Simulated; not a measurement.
# Nb (Im-3m) as a conductor: channels at the Fermi level, part 3 of 3

Aim: how many channels does Nb (Im-3m) offer at the Fermi level, and how does that depend on direction?

unnamed code; plane-wave DFT, r2SCAN, PAW files; ballistic transport by layer matching (Landauer), zero bias.

So far, lead conductance per cell (G₀): step 3 (current along the normal of (100)) 2.66.

### 7. Sums over the Fermi surface

This step: plane-wave DFT, r2SCAN, PAW files; ballistic transport by layer matching (Landauer), zero bias; Drude sums at 300 K from the states by energy.

This step gave:

* neutral level: -0.01528 eV from the run's Fermi level
* DOS at the Fermi level: 1.437 states/eV a cell
* DOS at the Fermi level per atom: 1.437 states/eV an atom
* plasma energies: 9.047, 9.047, 9.047 eV
* r.m.s. Fermi speed: 633774 m/s
* resistivity × relaxation time, principal values: 5.98e-22, 5.98e-22, 5.98e-22 Ω m s
* resistivity × relaxation time: 5.98e-22 Ω m s

Conductivity over relaxation time, 300 K, Cartesian axes of the cell (S/(m s)):

```
1672620000000000131072                      0                      0
                     0 1672620000000000131072                      0
                     0                      0 1672620000000000131072
```

The density of states, thermal kernel of 300 K has structure finer than the step of the table below, so its rows give means over 0.2 eV, whole bins alone (the curve runs from -1.5 to 1.5 eV). Peaks (eV: height): -1.40: 2.42, -0.25: 2.14.

Table of density of states, thermal kernel of 300 K by energy, zero at the neutral level; means over each step:

```
energy (eV)  density of states, thermal kernel of 300 K (states/eV a cell)
       -1.4                                                           2.24
       -1.2                                                           1.65
       -1.0                                                           1.25
       -0.8                                                           1.18
       -0.6                                                           1.25
       -0.4                                                           1.69
       -0.2                                                           1.99
        0.0                                                           1.46
        0.2                                                           1.13
        0.4                                                          0.818
        0.6                                                          0.510
        0.8                                                          0.456
        1.0                                                          0.433
        1.2                                                          0.432
        1.4                                                          0.450
```

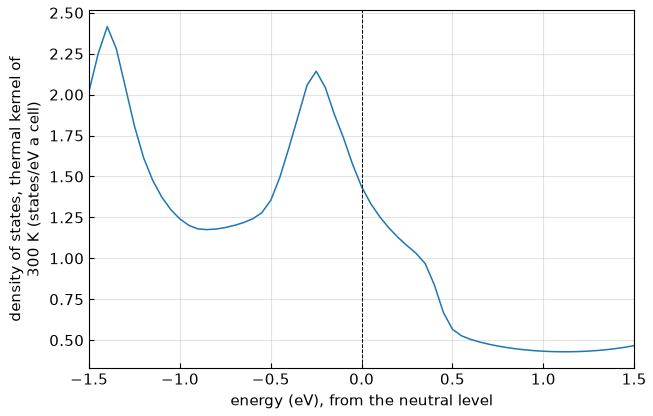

Density of states, thermal kernel of 300 K against energy.

Table of squared plasma energy, xx = yy = zz by chemical potential, zero at the neutral level:

```
chemical potential (eV)  squared plasma energy, xx = yy = zz (eV²)
                  -1.50                                       36.9
                  -1.25                                       45.6
                  -1.00                                       47.2
                  -0.75                                       50.7
                  -0.50                                       55.1
                  -0.25                                       79.3
                   0.00                                       81.8
                   0.25                                       71.9
                   0.50                                       59.2
                   0.75                                       52.8
                   1.00                                       49.2
                   1.25                                       47.6
                   1.50                                       48.0
```

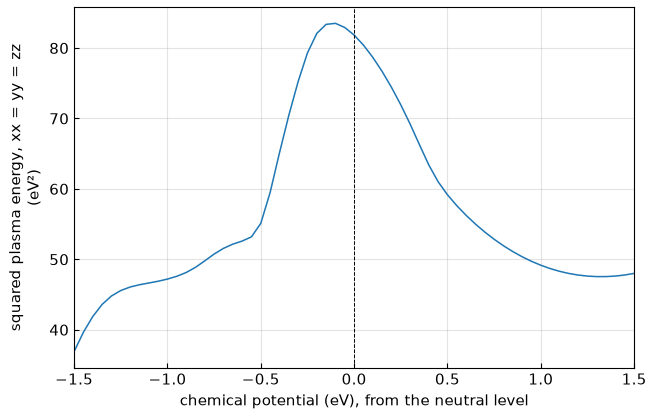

Squared plasma energy, xx = yy = zz against chemical potential.

The last column is rho x lambda for a spherical Fermi surface alone. Sharvin, by row:

```
   run  G per area (S/m²)  0.75 / (G per area) (Ω m²)
hkl100            1.86e15                    4.04e-16
hkl110            1.80e15                    4.16e-16
hkl111            1.80e15                    4.16e-16
hkl211            1.80e15                    4.17e-16
```

### 8. Current along the normal of (211), with changed settings

A repeat with a changed input, to see how far the result depends on it.

This step: plane-wave DFT, r2SCAN, PAW files; ballistic transport by layer matching (Landauer), zero bias; changed: hamiltonian.hubbard = {"sites": [{"species": "Nb", "l": "d", "u_eff": 6.0}], "double_counting": "amf"}.

Contents of input.yaml:

```yaml
crystal:
  lattice:
    - [2.8820459413, 0.0, 0.0]
    - [0.0, 4.7063613142, 0.0]
    - [-0.9606819804, 0.0, 2.7172189717]
  atoms:
    - { symbol: Nb, position: [0.0, 0.0, 0.0] }
    - { symbol: Nb, position: [0.5, 0.5, 0.5] }
hamiltonian:
  xc: r2scan
  hubbard: { sites: [{ species: Nb, l: d, u_eff: 6.0 }], double_counting: amf }
scf:
  occupations: { method: fermi_dirac, width: 0.1 }
kpoints:
  mp_grid: { grid: [14, 9, 14] }
output:
  transmission:
    leads: [[0, 0]]
    kmesh: [30, 18]
    e_range: [-0.27, 0.27]
    de: 0.036
```

Launch:

```
$ dft run input.yaml --threads 2 --pin off --max-ram 4096MiB --backend cpu --events-out ev --progress --plain --runs-dir out
```

Numbers of over 12 decimals in the logs are rounded to 6 here.

Log:

```text
Nb: projections on atomic orbitals take those of the free atom [Ar 3d10] 4s2 4p6 4d4 5s1, of charge +0.00 (hamiltonian.pseudopotentials.projection_atoms); the dataset's partial waves leave at most 4.9e-6 of an orbital's norm unspanned inside its sphere
Engine: dft, x86_64-unknown-linux-gnu
Pseudopotentials: kind: paw
Pseudopotential: Nb, paw, valence charge 13, recommended cutoff 500 eV (meta_gga), Nb.paw
Functional definition: r2SCAN
  parameter k0 = 0.174
  parameter k1 = 0.065
  parameter a1 = 4.9479
  exchange = r2scan_x(k0 = k0, k1 = k1, a1 = a1)
  correlation = r2scan_c
Crystal: 2 atoms, lattice volume = 36.856 Å³
Basis set: ecut = 500 eV, 935 PW (Γ), exchange–correlation on 96×144×96 points (64 copies of the dense FFT grid, shifted against one another)
Bands: 17, of which v1, the nominal top of the filled ones, is band 13 counted from 1 (12 counted from 0)
Symmetry: 16 space group operations
Space group: Im-3m (ITA 229), of the structure as read, at distance tolerance 3.3e-5 Å
k-points: 285 of 1764
Non-local potential: Nb, projectors of the file, l = 0: 3, l = 1: 2, l = 2: 2, l = 3: 1
PAW form: soft (Blöchl's): semilocal exchange-correlation on the pseudo side does not see the compensation charge
PAW frozen core: Nb, regenerated for the run's functional (the file was generated under x = pbe(κ = 0.804, μ = 0.219515), c = pbe(β = 0.066725))
PAW one-centre angular grid: Nb, 590 points (default); XC on 160 Gauss nodes
Initial density: superposition of atomic densities (chi_scale 0.1, normalization cell)
Initial wavefunctions: pseudopotential atomic-orbital guess
Functional: x = r2scan, c = r2scan; τ floored in thin density (d = 2e-4 eV/Å³)
SCF iter   1: F=—  HF=-9128.007430 eV  |F-HF|=—  |Δ(HF+E_count)|=         —  Δρ=7.74e-2  dr2=2.63e0  dr2_τ=5.54e-2  ethr=3.10e-3  ⟨swp⟩=5.0  Hψ=20525  notcnv=0
preconditioner: auto → none  [metal: Δε(μ)=0.002 eV  Ē_g=4.659 eV  σ=0.100 eV  W_gap=0.01  n_scr=6 (ndim 8)  ℏωp=19.3 eV  f_vac=0.000  D(μ)=2.58/eV (n_scr^D=30)  sad-step TF]
SCF iter   2: F=—  HF=-9127.442724 eV  |F-HF|=—  |Δ(HF+E_count)|=   5.65e-1  Δρ=4.53e-2  dr2=8.30e-1  dr2_τ=3.91e-2  ethr=3.10e-3  ⟨swp⟩=2.2  Hψ=10658  notcnv=0
SCF iter   3: F=—  HF=-9127.412819 eV  |F-HF|=—  |Δ(HF+E_count)|=   2.99e-2  Δρ=7.53e-3  dr2=7.11e-3  dr2_τ=1.51e-3  ethr=3.10e-3  ⟨swp⟩=2.1  Hψ=9081  notcnv=0
SCF iter   4: F=—  HF=-9127.479943 eV  |F-HF|=—  |Δ(HF+E_count)|=   6.71e-2  Δρ=4.72e-3  dr2=3.83e-3  dr2_τ=2.45e-4  ethr=2.73e-5  ⟨swp⟩=2.7  Hψ=10900  notcnv=0
SCF iter   5: F=—  HF=-9127.543905 eV  |F-HF|=—  |Δ(HF+E_count)|=   6.40e-2  Δρ=1.20e-3  dr2=2.80e-4  dr2_τ=8.68e-5  ethr=1.47e-5  ⟨swp⟩=2.8  Hψ=10932  notcnv=0
[...]
point 1 (+, 4.0e-4 eV away): F - F(close) = -1.774e-5 eV
  point 2 (+, 1.6e-3 eV away): F - F(close) = -4.473e-5 eV
  point 3 (+, 6.4e-3 eV away): F - F(close) = -1.140e-4 eV
  point 4 (+, 2.6e-2 eV away): F - F(close) = -2.251e-4 eV
  point 5 (+, 1.0e-1 eV away): F - F(close) = +3.704e-4 eV
  point 6 (-, 1.6e-3 eV away): F - F(close) = -4.341e-6 eV
  point 7 (-, 6.4e-3 eV away): F - F(close) = -7.913e-5 eV
  point 8 (-, 2.6e-2 eV away): F - F(close) = -4.934e-4 eV
  point 9 (-, 1.0e-1 eV away): F - F(close) = -2.272e-3 eV
  point 10 (-, 4.1e-1 eV away): F - F(close) = -4.569e-3 eV
  point 11 (-, 1.6e0 eV away): F - F(close) = +3.319e-2 eV
[...]
SCF 3 converged in 11 iterations: F = -9127.556187 eV  dr2 = 4.84e-9
The result is that of the SCF that stage 2 started: 0.011 eV lower in free energy than the state whose close was followed first; 26 iterations were spent on what was left
WARN: output.transmission: not made: transmission: the Hubbard projectors on the atom 0 (counted from 0) do not fall off within 12 Å along the current: a higher cutoff may end them, or hamiltonian.hubbard.projectors: atomic, which wants another U. The run goes on to what it still can, and will not end as completed
SCF converged after 11 iterations
Free energy (F): -9127.556187 eV
Harris-Foulkes:  -9127.556187 eV  (|F-HF|=4.27e-9)
Internal energy: -9127.469018 eV  (E = F + TS)
E sigma→0 (E₀):  -9127.512602 eV
Entropy (-TS):   -0.087168 eV (-43.584 meV/atom)
Fermi energy:    17.225678 eV
--- Per-component energies (eV) ---
  E_band       = -166.351578
  E_kinetic    = 789.526925
  E_local      = -1415.427369  (includes V_loc(G=0)·N_el)
  E_nonlocal   = 240.301357
  E_hartree    = 441.148210
  E_xc         = -339.292865
  E_vxc        = -473.342020  (∫ρ·V_xc dr)
  E_hubbard    = -1.175560  (on-site DFT+U / exact-exchange correction)
  E_vhub       = -2.351149  (the Hubbard potential's part of the band-sum identity)
  E_paw        = -6180.960956  (= ΣΔE_a)
  E_vpaw       = -217.140946  (= ΣTr[D̂ρ^β])
  E_aug_tail   = 0.000008  (compensation charges beyond the density's cutoff)
  E_vtau       = 29.786706  (kinetic-family band-sum trace: ∫τ·v_τ [+ j·A + Jᵃ·Aᵃ] dr)
  E_ewald      = -2661.203907
  E_core_change = -0.384861  (= ΣΔE_core)
  E_smearing   = -0.087168  (= −TS)
  E_closure    = 0.000000  (closes the sum)
  Σ components = -9127.556187   (vs F -9127.556187, Δ=0.00e0)
DFT+U double counting: amf (around mean field; hamiltonian.hubbard.double_counting)
--- Band table (eV; the first three rows and the last of 285) ---
  k-point 0: bands = [... 9 lower, 13.7353, 15.7542, 16.7200, 16.9308, 17.8715, 19.4513, 20.8145, 21.8752]
  k-point 1: bands = [... 9 lower, 13.8767, 15.7942, 16.6717, 16.9429, 17.9255, 18.9519, 20.7453, 21.7058]
  k-point 2: bands = [... 9 lower, 14.2434, 15.9160, 16.5265, 16.8460, 18.0496, 18.2450, 20.6426, 21.3116]
  k-point 284: bands = [... 9 lower, 14.7201, 16.0574, 16.6733, 16.8395, 17.7475, 19.4761, 19.5379, 23.4790]
Occupation matrices written to <dir>
Error: transmission: the Hubbard projectors on the atom 0 (counted from 0) do not fall off within 12 Å along the current: a higher cutoff may end them, or hamiltonian.hubbard.projectors: atomic, which wants another U
```

The job ended after 32 s (2 threads of AMD EPYC 9R45, shared host; peak memory 0.73 GiB).

The run ended with an error after its SCF cycle had converged; no result of it is taken.

The program's message: “Error: transmission: the Hubbard projectors on the atom 0 (counted from 0) do not fall off within 12 Å along the current: a higher cutoff may end them, or hamiltonian.hubbard.projectors: atomic, which …”

### 9. Outcome

* Sharvin conductance along the normal of (100): 1.9e15 S/m²
* Sharvin conductance along the normal of (110): 1.8e15 S/m²
* Sharvin conductance along the normal of (111): 1.8e15 S/m²
* Sharvin conductance along the normal of (211): 1.8e15 S/m²
* DOS at the Fermi level per atom: 1.44 states/eV an atom
* r.m.s. Fermi speed: 6.3e5 m/s
* resistivity × relaxation time: 6.0e-22 Ω m s

**Reading.** Nb (Im-3m) conducts ballistically at 1.8 to 1.9×10¹⁵ S/m², above copper's free-electron value, G0 k_F²/4π = 1.14×10¹⁵ S/m² for k_F = 1.36 Å⁻¹. The mean over these directions is 1.8×10¹⁵ S/m²; for a spherical Fermi surface 3/(4 G/A) would give ρλ = 4.1×10⁻¹⁶ Ω m², and narrow wires want a small ρλ. The best direction conducts 3.3 % more than the worst; with an error estimate of up to 4.1 % on each value, that isn't resolved. This Fermi surface has several sheets, so the spherical formula is a guide alone. With the measured resistivity, 15.2 µΩ cm at 273 K (CRC Handbook of Chemistry and Physics, 84th ed., 2003, Electrical Resistivity of Pure Metals), ρτ gives a relaxation time of 3.9 fs and a mean free path near 2.5 nm. A ballistic conductance counts channels; it says nothing of how often electrons scatter. 1 further run is left out: refused by the program, or repeats without effect or without named leads.

[Logs are printed without paths, hosts, clocks, repeated set-up lines and the standing remarks that a program may print on its own settings, such as how far it seeks lower states.]

[Hosts, paths, dates, database ids (printed as entryN), source tags and the programs' standing remarks are cut or masked in the printed files.]
